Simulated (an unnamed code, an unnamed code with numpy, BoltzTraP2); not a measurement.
# ZnS: hole mobility, acoustic against temperature, fitted and tested on a withheld row

The database entry behind the starting cell differs from later determinations by our own check (about 0.1 % short), so it need not match the best structure at ambient conditions.

System: ZnS, 1 Zn and 1 S in the cell, space group F-43m. Cell as run: a = 3.821, b = 3.821, c = 3.821 Å, angles 60.0, 60.0, 60.0°, 2 atoms. From the study “ZnS: polar coupling, polarons and model mobilities”.

Method: DFT PBEsol, scalar-relativistic, plane waves, PAW (unnamed code). Settings shared by all rows: cutoff 420 eV. The relaxation-time mobilities include in-scattering, computed again from the inputs after a first pass without it. The continuum model cannot tell whether a carrier traps itself on a few atoms, as holes do in many halides and oxides. Two models stand side by side: the polaron model dresses the carrier and counts polar modes alone, while the relaxation-time model keeps the bare mass and adds acoustic and impurity scattering, so their mobilities need not agree. Hellwarth's formula also reads low where kT is well under the phonon energy, by about 3kT/2ħω. These are closed-form models on parabolic, isotropic bands, good for trends.

Models at n = N_ionised = 1e16 cm^-3; no intervalley or optical deformation scattering.

The table, with one value held back:

```tsv
temperature (K)	hole mobility, acoustic (cm²/Vs)
100	1730
150	943
200	613
300	333
400	?
500	155
700	94
```

**Question.** Fit the rows given and predict the hole mobility, acoustic at temperature = 400 K.

**Law.** Phonon-limited mobilities often follow a power of the temperature over a limited range, a straight line of ln μ against ln T. Only rows from 200 K up are used. In symbols, ln μ = c0 + c1 ln T, with hole mobility, acoustic in cm²/Vs.

**Fit.** Least squares on 4 rows: the means are 5.94195 for ln T and 5.4533 for ln μ; the sums about the means are Sxx = 0.916402 and Sxy = -1.37177. So c1 = Sxy/Sxx = -1.4969 and c0 = 5.4533 − c1 × 5.94195 = 14.348.

```tsv
temperature (K)	ln T	ln μ	computed	fit	computed − fit
200	5.2983	6.4184	613	612.1	0.9
300	5.7038	5.8081	333	333.6	-0.6
500	6.2146	5.0434	155	155.3	-0.3
700	6.5511	4.5433	94	93.8	0.2
```

The exponent is c1 = -1.5, so μ goes as T^-1.5 over this range. This recovers the T^(−3/2) law that the deformation-potential formula has built in.

**Prediction.** At temperature = 400 K, ln T = 5.9915, the fit gives ln μ = 5.3793, so the law predicts 216.9 cm²/Vs. The computed value is 217 cm²/Vs, within one unit of its last digit of the prediction. The row lies between fitted rows, so this is an interpolation.

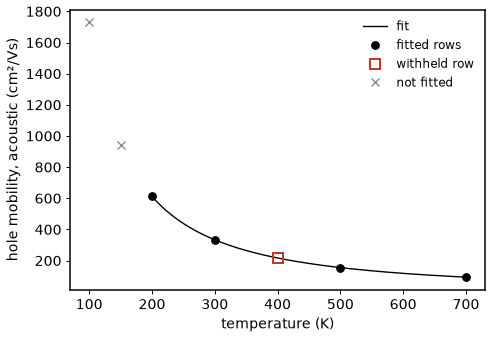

The rows, the fitted law and the withheld row.

Measured cost of this study's runs, whether or not they are used above (PBEsol, ZnS, 2 atoms), all on 4 threads of Intel Xeon Platinum 8375C at 2.90GHz (Ice Lake), shared host:

| program | run | k-mesh | cutoff | dense mesh | runs | wall time |
| --- | --- | --- | --- | --- | --- | --- |
| unnamed code | SCF | 6×6×6 | 420 eV | – | 1 | 0.48 s |
| unnamed code | SCF | 10×10×10 | 420 eV | – | 2 | 0.93 to 1.6 s each |
| unnamed code | SCF, dense-mesh levels and bands, from a saved state | 10×10×10 | 420 eV | 22×22×22 | 1 | 3.2 s |
| unnamed code | SCF and states at listed k-points, from a saved state | 10×10×10 | 420 eV | – | 1 | 1.6 s |
| BoltzTraP2 | BoltzTraP2 interpolation and integration | – | – | 22×22×22 | 1 | 10 s |
| unnamed code | SCF and states at listed k-points | 8×8×8 | 420 eV | – | 4 | 0.77 to 1.2 s each |
| unnamed code | relaxation of atoms and states at listed k-points | 8×8×8 | 420 eV | – | 2 | 3.3 to 3.7 s each |
| unnamed code | DFPT phonons | 10×10×10 | 420 eV | – | 1 | 15 s |

[Launcher and loader lines and one remark on files are left out of these logs.]

[Logs are printed without paths, hosts, clocks, repeated set-up lines and the standing remarks that a program may print on its own settings, such as how far it seeks lower states.]

[Hosts, paths, dates, database ids (printed as entryN), source tags and the programs' standing remarks are cut or masked in the printed files.]
